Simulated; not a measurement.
# The iron atom (quintet): from Hartree-Fock to the top rungs, def2-TZVPD, part 2 of 2

Gaussian basis; def2-TZVPD, core rule «outside noble gas», up to 9 orbitals frozen.

### Step 7. CCSDT(Q) on UHF

Contents of in.yaml:

```yaml
crystal:
  periodic: [false, false, false]
  atoms:
    - {symbol: Fe, position_ang: [0.000000, 0.000000, 0.000000]}
basis:
  gaussian: {orbitals: def2-TZVPD}
magnetization: {spin_polarized: true, initial_magnetization: 4}
correlation: {method: ccsdt_q, electrons: outside_noble_gas}
```

Command:

```
$ dft run in.yaml --threads 1 --pin off --events-out ev --progress --plain --max-ram 2393MiB
```

Output, shortened:

```text
Functional definition: HF
  name "HF"
  cite "Fock, Z. Phys. 61, 126 (1930) doi:10.1007/BF01340294"
  parent pbe
[...]
473 factors; integrals over basis functions are off by at most 3.7e-8 eV
[...]
mean field -34352.40193825 eV, -1262.4274863363 hartree, gradient 7.6e-11 eV, S^2 6.015776; 23 other end points of the search recorded, 0 dependent functions left out
determinant -34352.40193825 eV, -1262.4274863363 hartree, with singles and doubles -34356.72966911 eV, -1262.5865275120 hartree
determinant -34352.40190366 eV, -1262.4274850653 hartree, with singles and doubles -34356.72947521 eV, -1262.5865203862 hartree
determinant -34352.40187758 eV, -1262.4274841068 hartree, with singles and doubles -34356.72932730 eV, -1262.5865149506 hartree
determinant -34350.54912227 eV, -1262.3593966050 hartree, with singles and doubles -34355.51822187 eV, -1262.5420076470 hartree
[...]
determinant -34352.40193825 eV, -1262.4274863363 hartree, with singles and doubles -34356.73041274 eV, -1262.5865548397 hartree
determinant -34352.40190366 eV, -1262.4274850653 hartree, with singles and doubles -34356.73020724 eV, -1262.5865472878 hartree
determinant -34352.40187758 eV, -1262.4274841068 hartree, with singles and doubles -34356.73005057 eV, -1262.5865415304 hartree
9 core orbitals not correlated: weight in the atoms' cores, before any rotation towards them, 1.000 or more for the frozen orbitals, at most 0.000 for the correlated occupied ones
reference -34352.40193825 eV, -1262.4274863363 hartree; 6, 2 occupied and 33, 37 virtual orbitals, 473 factors
second order -3.93939954 eV of doubles, -0.00000000 eV of singles
cycle   1  -4.13900729 eV  change   -2.0e-1 eV  update   7.5e-2
[...]
cycle  25  -4.45301960 eV  change   -1.9e-7 eV  update   9.1e-7
perturbative correction -0.00283155 eV, -0.0001040577 hartree
Total energy: -34356.85778940 eV, -1262.5912358459 hartree
```

Run time: 26 s. Hardware: 1 thread of Intel Xeon Platinum 8375C at 2.90GHz, shared host.

From the report: ⟨S²⟩ of the determinant 6.016 (pure quintet: 6.00); correlation -4.4559 eV; T1 0.019; largest double amplitude 0.10.

### Step 8. CASSCF and MRCISD+Q, 8 electrons in 6 orbitals

Contents of in.yaml:

```yaml
crystal:
  periodic: [false, false, false]
  atoms:
    - {symbol: Fe, position_ang: [0.000000, 0.000000, 0.000000]}
basis:
  gaussian: {orbitals: def2-TZVPD}
magnetization: {spin_polarized: false, initial_magnetization: 4}
correlation: {method: fic_mrcisd_q, electrons: outside_noble_gas, active_space: {window: {electrons: 8, orbitals: 6}, shells: [{species: Fe, l: s, shell: 4}, {species: Fe, l: d, shell: 3}]}}
```

The command is unchanged.

Output, shortened:

```text
Functional definition: HF
  name "HF"
  cite "Fock, Z. Phys. 61, 126 (1930) doi:10.1007/BF01340294"
  parent pbe
[...]
473 factors; integrals over basis functions are off by at most 3.7e-8 eV
[...]
mean field -34352.25249552 eV, -1262.4219944174 hartree, gradient 2.1e-6 eV, S^2 6.000000; 16 other end points of the search recorded, 0 dependent functions left out
reference -34352.25249552 eV, -1262.4219944174 hartree; 15, 11 occupied and 33, 37 virtual orbitals, 473 factors
state -34352.25249552 eV, -1262.4219944174 hartree
contracted CI cycle   1: correlation 0.00000000 eV, 0.0000000000 hartree, residual 2.50e1 eV
contracted CI cycle   2: correlation -4.02673884 eV, -0.1479799231 hartree, residual 2.42e0 eV
contracted CI cycle   3: correlation -4.15753094 eV, -0.1527864440 hartree, residual 1.04e0 eV
contracted CI cycle   4: correlation -4.17137451 eV, -0.1532951857 hartree, residual 2.71e-1 eV
contracted CI cycle   5: correlation -4.17246052 eV, -0.1533350959 hartree, residual 5.35e-2 eV
contracted CI cycle   6: correlation -4.17250316 eV, -0.1533366630 hartree, residual 1.59e-2 eV
contracted CI cycle   7: correlation -4.17250678 eV, -0.1533367961 hartree, residual 5.52e-3 eV
contracted CI cycle   8: correlation -4.17250721 eV, -0.1533368118 hartree, residual 1.46e-3 eV
contracted CI cycle   9: correlation -4.17250724 eV, -0.1533368130 hartree, residual 4.48e-4 eV
contracted CI cycle  10: correlation -4.17250725 eV, -0.1533368131 hartree, residual 1.30e-4 eV
state -34352.25249552 eV, -1262.4219944174 hartree; corrected -34356.73723876 eV, -1262.5868056915 hartree
Total energy: -34356.73723876 eV, -1262.5868056915 hartree
Checks for a lower state left out: starts, orbital_swaps
```

It took 3.8 s on 1 thread of Intel Xeon Platinum 8375C at 2.90GHz, shared host.

From the report: 4 determinants; active occupations 2.00, 2.00, 1.00, 1.00, 1.00, 1.00.

### Step 9. CASSCF and MRCISD+Q(relaxed), 8 electrons in 6 orbitals

Contents of in.yaml:

```yaml
crystal:
  periodic: [false, false, false]
  atoms:
    - {symbol: Fe, position_ang: [0.000000, 0.000000, 0.000000]}
basis:
  gaussian: {orbitals: def2-TZVPD}
magnetization: {spin_polarized: false, initial_magnetization: 4}
correlation: {method: fic_mrcisd_q_relaxed, electrons: outside_noble_gas, active_space: {window: {electrons: 8, orbitals: 6}, shells: [{species: Fe, l: s, shell: 4}, {species: Fe, l: d, shell: 3}]}}
```

Launched as before.

Output, shortened:

```text
Functional definition: HF
  name "HF"
  cite "Fock, Z. Phys. 61, 126 (1930) doi:10.1007/BF01340294"
  parent pbe
[...]
473 factors; integrals over basis functions are off by at most 3.7e-8 eV
[...]
mean field -34352.25249552 eV, -1262.4219944174 hartree, gradient 2.1e-6 eV, S^2 6.000000; 16 other end points of the search recorded, 0 dependent functions left out
reference -34352.25249552 eV, -1262.4219944174 hartree; 15, 11 occupied and 33, 37 virtual orbitals, 473 factors
state -34352.25249552 eV, -1262.4219944174 hartree
contracted CI cycle   1: correlation 0.00000000 eV, 0.0000000000 hartree, residual 2.50e1 eV
contracted CI cycle   2: correlation -4.02673884 eV, -0.1479799231 hartree, residual 2.42e0 eV
contracted CI cycle   3: correlation -4.15752658 eV, -0.1527862836 hartree, residual 1.04e0 eV
contracted CI cycle   4: correlation -4.17131352 eV, -0.1532929446 hartree, residual 2.79e-1 eV
contracted CI cycle   5: correlation -4.17230155 eV, -0.1533292539 hartree, residual 1.43e-1 eV
contracted CI cycle   6: correlation -4.17254835 eV, -0.1533383236 hartree, residual 3.21e-2 eV
contracted CI cycle   7: correlation -4.17256575 eV, -0.1533389632 hartree, residual 1.03e-2 eV
contracted CI cycle   8: correlation -4.17256713 eV, -0.1533390138 hartree, residual 5.47e-3 eV
contracted CI cycle   9: correlation -4.17256758 eV, -0.1533390304 hartree, residual 1.79e-3 eV
contracted CI cycle  10: correlation -4.17256765 eV, -0.1533390330 hartree, residual 8.01e-4 eV
contracted CI cycle  11: correlation -4.17256767 eV, -0.1533390335 hartree, residual 3.43e-4 eV
state -34352.25249552 eV, -1262.4219944174 hartree; corrected -34356.73732979 eV, -1262.5868090368 hartree
Total energy: -34356.73732979 eV, -1262.5868090368 hartree
Checks for a lower state left out: starts, orbital_swaps
```

Run time: 3.5 s. Hardware: 1 thread of Intel Xeon Platinum 8375C at 2.90GHz, shared host.

From the report: 4 determinants; active occupations 2.00, 2.00, 1.00, 1.00, 1.00, 1.00.

### Step 10. CASSCF and NEVPT4(SD), 8 electrons in 6 orbitals

Contents of in.yaml:

```yaml
crystal:
  periodic: [false, false, false]
  atoms:
    - {symbol: Fe, position_ang: [0.000000, 0.000000, 0.000000]}
basis:
  gaussian: {orbitals: def2-TZVPD}
magnetization: {spin_polarized: false, initial_magnetization: 4}
correlation: {method: fic_nevpt4_sd, electrons: outside_noble_gas, active_space: {window: {electrons: 8, orbitals: 6}, shells: [{species: Fe, l: s, shell: 4}, {species: Fe, l: d, shell: 3}]}}
```

Launched as before.

Output, shortened:

```text
Functional definition: HF
  name "HF"
  cite "Fock, Z. Phys. 61, 126 (1930) doi:10.1007/BF01340294"
  parent pbe
[...]
473 factors; integrals over basis functions are off by at most 3.7e-8 eV
[...]
mean field -34352.25249552 eV, -1262.4219944174 hartree, gradient 2.1e-6 eV, S^2 6.000000; 16 other end points of the search recorded, 0 dependent functions left out
reference -34352.25249552 eV, -1262.4219944174 hartree; 15, 11 occupied and 33, 37 virtual orbitals, 473 factors
state -34352.25249552 eV, -1262.4219944174 hartree
state -34352.25249552 eV, -1262.4219944174 hartree; corrected -34356.55054506 eV, -1262.5799448247 hartree
Total energy: -34356.55054506 eV, -1262.5799448247 hartree
Checks for a lower state left out: starts, orbital_swaps
```

Wall time 3.4 s (1 thread of Intel Xeon Platinum 8375C at 2.90GHz, shared host).

From the report: 4 determinants; active occupations 2.00, 2.00, 1.00, 1.00, 1.00, 1.00.

### Step 11. CASSCF and NEVPT2, 8 electrons in 6 orbitals

Contents of in.yaml:

```yaml
crystal:
  periodic: [false, false, false]
  atoms:
    - {symbol: Fe, position_ang: [0.000000, 0.000000, 0.000000]}
basis:
  gaussian: {orbitals: def2-TZVPD}
magnetization: {spin_polarized: false, initial_magnetization: 4}
correlation: {method: sc_nevpt2, electrons: outside_noble_gas, active_space: {window: {electrons: 8, orbitals: 6}, shells: [{species: Fe, l: s, shell: 4}, {species: Fe, l: d, shell: 3}]}}
```

Same command.

Output, shortened:

```text
Functional definition: HF
  name "HF"
  cite "Fock, Z. Phys. 61, 126 (1930) doi:10.1007/BF01340294"
  parent pbe
[...]
473 factors; integrals over basis functions are off by at most 3.7e-8 eV
[...]
mean field -34352.25249552 eV, -1262.4219944174 hartree, gradient 2.1e-6 eV, S^2 6.000000; 16 other end points of the search recorded, 0 dependent functions left out
reference -34352.25249552 eV, -1262.4219944174 hartree; 15, 11 occupied and 33, 37 virtual orbitals, 473 factors
state -34352.25249552 eV, -1262.4219944174 hartree
state -34352.25249552 eV, -1262.4219944174 hartree; corrected -34355.64802643 eV, -1262.5467778767 hartree
Total energy: -34355.64802643 eV, -1262.5467778767 hartree
Checks for a lower state left out: starts, orbital_swaps
```

Run time: 3.3 s. Hardware: 1 thread of Intel Xeon Platinum 8375C at 2.90GHz, shared host.

From the report: 4 determinants; active occupations 2.00, 2.00, 1.00, 1.00, 1.00, 1.00.

### Step 12. How many determinants matter

Natural occupations of the CASSCF valence state about the gap (report; correlated orbitals 1 to 6): 2.000, 2.000, 1.000, 1.000, 1.000, 1.000. The count of effectively unpaired electrons, Σ n²(2 − n)², is 4.00; a single determinant of this spin has 4.

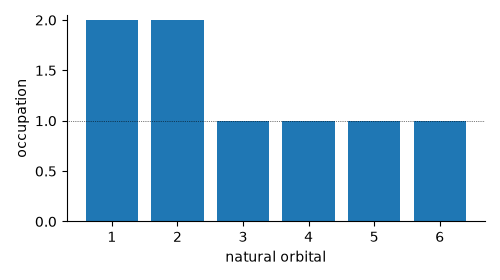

Natural occupations of the CASSCF valence state.

### Step 13. The ladder

No level here is safe as a reference; RCCSDT(Q) serves as a yardstick only. Rows without a time come out of other runs: HF, MP2 and CCSD of CCSD(T), CCSDT of CCSDT(Q), CASSCF and MRCISD of the multireference runs.

Differences are taken before rounding.

| method | energy from the lowest RHF (meV) | from RCCSDT(Q) (meV) | time |
| --- | --- | --- | --- |
| RHF | 0.0 | +4538.0 |  |
| UHF | -149.4 | +4388.6 |  |
| RMP2 | -3993.5 | +544.6 |  |
| UMP2 | -4088.8 | +449.2 |  |
| CISD | -4182.8 | +355.2 | 7.5 s |
| RCCSD | -4409.5 | +128.5 |  |
| UCCSD | -4477.9 | +60.1 |  |
| RCCSD(T) | -4520.5 | +17.5 | 9 s |
| UCCSD(T) | -4587.3 | -49.3 | 13 s |
| RCCSDT | -4535.5 | +2.5 |  |
| UCCSDT | -4602.5 | -64.5 |  |
| RCCSDT(Q) | -4538.0 | 0 | 22 s |
| UCCSDT(Q) | -4605.3 | -67.3 | 26 s |
| CASSCF valence | 0.0 | +4538.0 |  |
| NEVPT2 valence | -3395.5 | +1142.5 | 3.3 s |
| NEVPT4(SD) valence | -4298.0 | +240.0 | 3.4 s |
| MRCISD valence | -4172.5 | +365.5 |  |
| MRCISD+Q valence | -4484.7 | +53.3 | 3.8 s |
| MRCISD+Q(relaxed) valence | -4484.8 | +53.2 | 3.5 s |

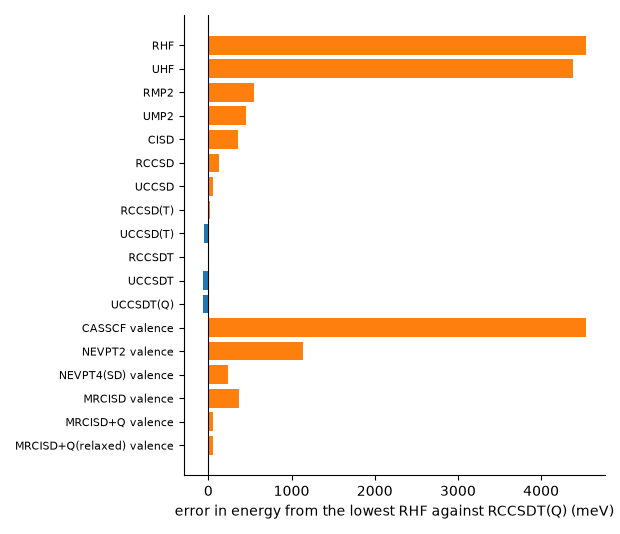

Error of each method against RCCSDT(Q).

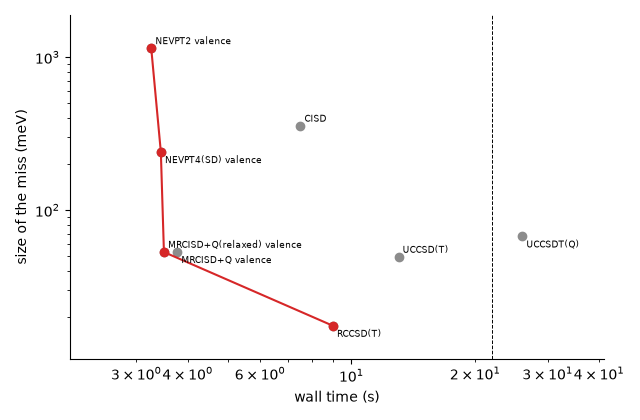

Miss against cost. Red marks the levels that no quicker level drawn beats (of those quicker than the yardstick), and the dashed line is the time of RCCSDT(Q). Times are from a shared host.

### Step 14. Summary of results

The summary covers parts 1 to 2.

```
                         quantity        value
   RCCSDT(Q) below the RHF energy   -4.5380 eV
              RMP2 from RCCSDT(Q)   +544.6 meV
              UMP2 from RCCSDT(Q)   +449.2 meV
             RCCSD from RCCSDT(Q)   +128.5 meV
          RCCSD(T) from RCCSDT(Q)    +17.5 meV
          UCCSD(T) from RCCSDT(Q)    -49.3 meV
         UCCSDT(Q) from RCCSDT(Q)    -67.3 meV
    NEVPT2 valence from RCCSDT(Q)  +1142.5 meV
NEVPT4(SD) valence from RCCSDT(Q)   +240.0 meV
  MRCISD+Q valence from RCCSDT(Q)    +53.3 meV
                    T1 diagnostic        0.026
   effectively unpaired electrons         4.00
```

What this shows: RCCSD(T) lands +17.5 meV from the yardstick (0.4 % of the correlation energy). CCSD(T) misses by +17.5 meV on the restricted determinant and by -49.3 meV on the unrestricted one; the two need not hold the same state or core. One determinant dominates.
